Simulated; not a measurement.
## NaF: 8 runs along one coordinate

System: NaF (I4/mmm, 2 atoms in the cell).
Method: DFT PBE, scalar-relativistic, plane waves, PAW, no spin polarisation.

The 8 runs differ only in the geometry, by a strain of the cell at fixed fractional positions. Against run 4, the strain is εzz = η. The structure derives from an entry of the Crystallography Open Database.

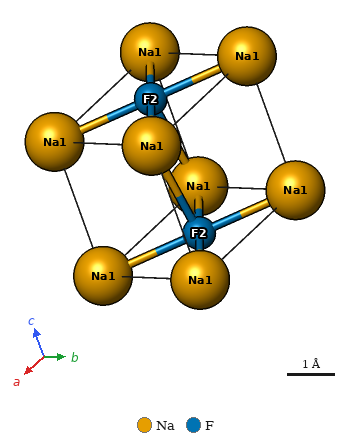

Figure 1. The structure of run 4 (ball-and-stick view of the reduced cell, seen at an oblique angle; atoms are numbered from 1 in the order of the input). An atom can appear more than once, as a periodic image.

**Input of run 4**
```yaml
crystal:
  lattice:
    - [0.0, 2.3233, 2.346533]
    - [2.3233, 0.0, 2.346533]
    - [2.3233, 2.3233, 0.0]
  atoms:
    - { symbol: Na, position: [0.0, 0.0, 0.0] }
    - { symbol: F, position: [0.5, 0.5, 0.5] }
basis:
  ecutwfc: 420
kpoints:
  mp_grid: { grid: [8, 8, 8] }
hamiltonian:
  xc: pbe
scf:
  occupations: { method: gaussian, width: 0.05 }
output:
  forces: true
  stress: true
  eigenvalues: true
```

Command:
```bash
dft run input.yaml --threads 1 --pin off --max-ram 2560MiB --backend cpu --events-out ev --progress --plain --runs-dir out
```

Lattice vectors (Å) and fractional positions of run 4:
```
   0.000000    2.323300    2.346533
   2.323300    0.000000    2.346533
   2.323300    2.323300    0.000000
Na  0.000000  0.000000  0.000000
F   0.500000  0.500000  0.500000
```

Run 7 differs from it as follows:
```diff
-    - [0.0, 2.3233, 2.346533]
-    - [2.3233, 0.0, 2.346533]
+    - [0.0, 2.3233, 2.4046155]
+    - [2.3233, 0.0, 2.4046155]
```

**Results, with one run withheld**

| run | strain parameter η (%) | free energy per atom, from the lowest run given (meV) | pressure (GPa) | gap on the mesh (eV) |
| --- | --- | --- | --- | --- |
| 1 | −3.9604 | 9.43 | 3.53 | 6.44 |
| 2 | −2.9703 | 5.62 | 2.86 | 6.38 |
| 3 | −1.9802 | 2.90 | 2.25 | 6.33 |
| 4 | 0.0000 | 0.20 | 1.20 | 6.22 |
| 5 | 0.9901 | 0.00 | 0.75 | 6.16 |
| 6 | 1.9802 | 0.46 | 0.34 | 6.11 |
| 7 | 2.4752 | ? | ? | ? |
| 8 | 2.9703 | 1.49 | −0.02 | 6.06 |

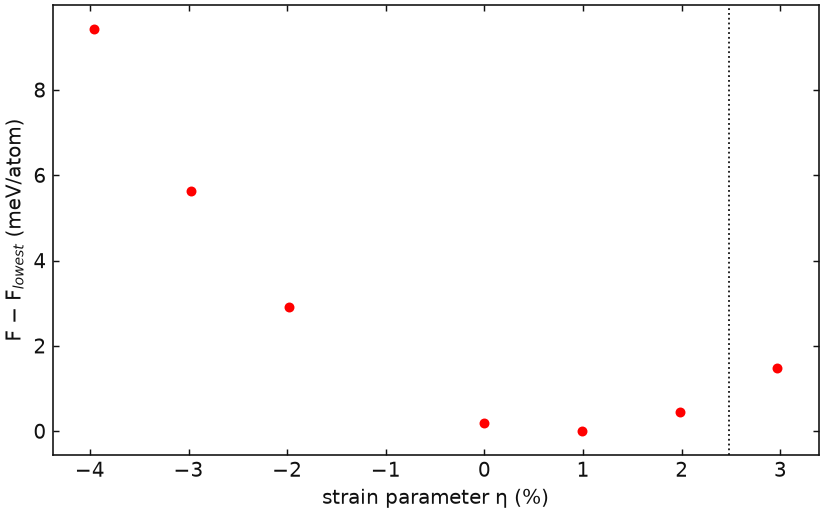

Figure 2. Free energy per atom of the runs given; the dotted line marks run 7.

Fit the runs given and predict run 7.

A cubic polynomial in the coordinate, fitted to the 7 runs given, misses them by at most 0.01 meV per atom. With x = η + 0.4243, it reads F = 0.4866 − 0.87778 x + 0.40457 x² − 0.017516 x³ (meV per atom). At run 7 it gives 0.92 meV per atom, and the run itself gives 0.93. The fit has its minimum at η = 0.7501 %. The gap on the mesh goes, without turning, from 6.44 eV in run 1 to 6.06 eV in run 8; run 7 has 6.09 eV. These are gaps of this functional on this mesh, which can miss the band edges; they aren't the measured gap.

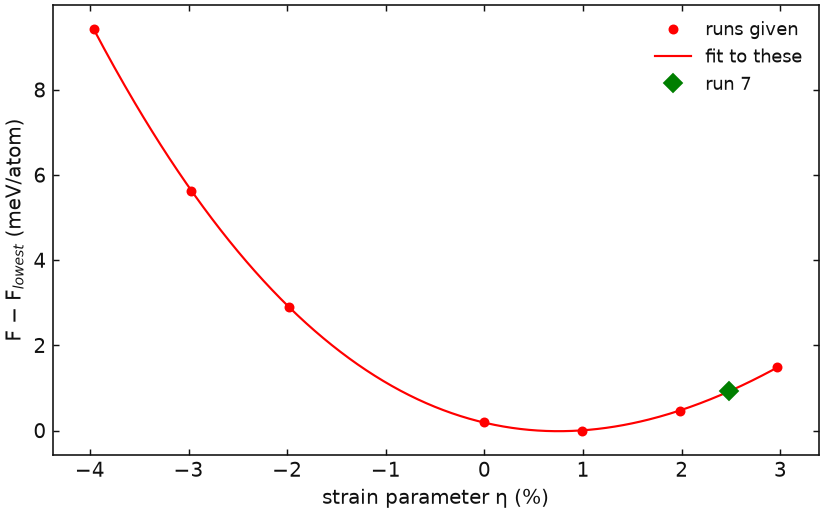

Figure 3. The fit and the withheld run.

**Output, shortened to warnings, some set-up lines, iterations and results (run 7)**
```
Basis set: ecut = 420 eV, 533 PW (Γ), exchange–correlation on 48×48×48 points (8 copies of the dense FFT grid, shifted against one another)
Symmetry: 16 space group operations
k-points: 59 of 512
Initial density: superposition of atomic densities (neutral atoms: chi_scale 0, normalization atom), corrected by the library's trained network
[...]
SCF iter   1: F=—  HF=-2297.427426 eV  |F-HF|=—  |Δ(HF+E_count)|=         —  Δρ=7.15e-4  dr2=9.12e-5  ethr=1.77e-3  ⟨swp⟩=5.1  Hψ=3946  notcnv=0
SCF iter   2: F=—  HF=-2297.426989 eV  |F-HF|=—  |Δ(HF+E_count)|=   4.37e-4  Δρ=9.63e-4  dr2=1.37e-4  ethr=5.70e-7  ⟨swp⟩=2.3  Hψ=1688  notcnv=0
SCF iter   3: F=—  HF=-2297.426965 eV  |F-HF|=—  |Δ(HF+E_count)|=   2.41e-5  Δρ=3.00e-4  dr2=1.10e-5  ethr=5.70e-7  ⟨swp⟩=2.0  Hψ=867  notcnv=0
SCF iter   4: F=—  HF=-2297.426982 eV  |F-HF|=—  |Δ(HF+E_count)|=   1.65e-5  Δρ=5.82e-5  dr2=5.81e-7  ethr=6.89e-8  ⟨swp⟩=2.0  Hψ=887  notcnv=0
SCF iter   5: F=—  HF=-2297.426982 eV  |F-HF|=—  |Δ(HF+E_count)|=   6.72e-7  Δρ=4.82e-5  dr2=4.39e-7  ethr=3.63e-9  ⟨swp⟩=2.0  Hψ=1028  notcnv=0
SCF iter   6: F=—  HF=-2297.426982 eV  |F-HF|=—  |Δ(HF+E_count)|=   8.82e-8  Δρ=2.52e-5  dr2=1.21e-7  ethr=2.75e-9  ⟨swp⟩=1.0  Hψ=708  notcnv=0
SCF iter   7: F=-2297.426982 eV  HF=-2297.426982 eV  |F-HF|=4.67e-10  |Δ(HF+E_count)|=   3.43e-8  Δρ=1.88e-6  dr2=5.30e-10  ethr=6.25e-10  ⟨swp⟩=4.0  Hψ=2045  notcnv=0
SCF 1 converged in 7 iterations: F = -2297.426982 eV  dr2 = 5.30e-10
SCF converged after 7 iterations
Free energy (F): -2297.426982 eV
Harris-Foulkes:  -2297.426982 eV  (|F-HF|=4.67e-10)
Internal energy: -2297.426982 eV  (E = F + TS)
E sigma→0 (E₀):  -2297.426982 eV
Fermi energy:    3.757624 eV
--- Per-component energies (eV) ---
  E_band       = -239.042948
  E_kinetic    = 328.823257
  E_local      = -1719.773029  (includes V_loc(G=0)·N_el)
  E_nonlocal   = 188.599216
  E_hartree    = 611.495619
  E_xc         = -120.085065
  E_vxc        = -154.022754  (∫ρ·V_xc dr)
  E_paw        = -463.590518  (= ΣΔE_a)
  E_vpaw       = -105.663607  (= ΣTr[D̂ρ^β])
  E_aug_tail   = 0.002061  (compensation charges beyond the density's cutoff)
  E_ewald      = -1122.898523
  E_smearing   = -0.000000  (= −TS)
  E_closure    = 0.000000  (closes the sum)
  Σ components = -2297.426982   (vs F -2297.426982, Δ=0.00e0)
--- Forces (eV/Å), atoms counted from 1 ---
  atom   1  Na    -0.00000000     0.00000000     0.00000000
  atom   2  F      0.00000000     0.00000000    -0.00000000
  max |Σ_I F_I| component: 1.89e-29 eV/Å
--- Stress (GPa, compression-positive) ---
        0.891321       0.000000       0.000000
        0.000000       0.891321       0.000000
        0.000000       0.000000      -1.315163
  P = ⅓ Tr σ = 0.1558 GPa (1.558 kbar)
```

Cost: 8 timed runs behind this (PBE single point; inputs of 2 atoms) took 1.2 to 1.6 s of wall time each (median 1.3 s), on one thread of Arm Neoverse V1. The hosts were shared, and the program was a development build.
